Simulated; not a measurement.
Cr2CuSe4, space group Fd-3m: magnon branches.

Method: PBEsol with U = 4.9 eV on Cr d and U = 8.4 eV on Cu d; plane-wave spin-polarised DFT, collinear, default PAW files, exchange couplings from one run's states. Run with cutoff 420 eV, 4×4×4 k-mesh, Fermi-Dirac occupations, smearing width 0.1 eV, search for lower states off, 4×4×4 mesh for the sums, bands up to c222, PAW set soft 2, starting moments on Cr, summing to 12.4 μB. The run is spin-polarised, with a total moment of 11.17 μB a cell. The program's warnings: filled band counts differ across k points. Functional: PBEsol with U = 4.9 eV on Cr d and U = 8.4 eV on Cu d. The state is ferromagnetic and need not be the lowest. Couplings at constrained moments. The cell is a database entry; whether it is the phase that this substance takes at low temperature was not checked, so the results belong to this structure alone. The program's own search for lower states was off in the run that this rests on. This state has no gap, for one spin at least. Whether the real crystal is a metal was not checked: correlation or a distortion that this level or cell lacks can open a gap in such compounds, and a U can create order in a metal.

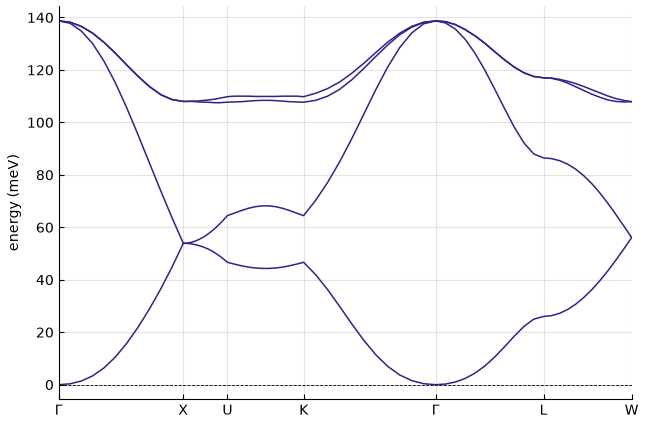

Magnon branches along the path.

Q: What are the main numbers here, and why do they look so?

Without anisotropy a common turn of all spins costs nothing, so the lowest branch starts at zero at Γ. It rises as q², as in a ferromagnet. On this path the spectrum ends at 139 meV (at Γ). No branch goes negative on this path.

Adiabatic magnons with no anisotropy gap and no damping. The magnon branches at the labelled points (meV):

```
point  branch 1  branch 2  branch 3  branch 4
    Γ       0.0     138.7     138.7     138.7
    X      53.9      53.9     108.0     108.0
    U      46.7      64.5     107.7     109.8
    K      46.7      64.5     107.7     109.8
    Γ       0.0     138.7     138.7     138.7
    L      26.0      86.5     117.0     117.0
    W      56.1      56.1     107.9     107.9
```

Run time: 9.6 min on 4 threads of Arm Neoverse V1, shared host (SCF, exchange couplings and bands, from a saved state, PBEsol+U, spin-polarised, Cr2CuSe4, 14 atoms, k-mesh 4×4×4, cutoff 420 eV). The earlier runs whose files it reads are not counted.

[Logs and program files are shortened in this print: banners, set-up blocks, solver, clock and traceback lines can be left out without a mark of their own.]

[Logs are printed without paths, hosts, clocks, repeated set-up lines and the standing remarks that a program may print on its own settings, such as how far it seeks lower states.]

[Hosts, paths, dates, database ids (printed as entryN), source tags and the programs' standing remarks are cut or masked in the printed files.]

[Where a cell is said to come from a database of computed structures, the database is the Materials Project.]
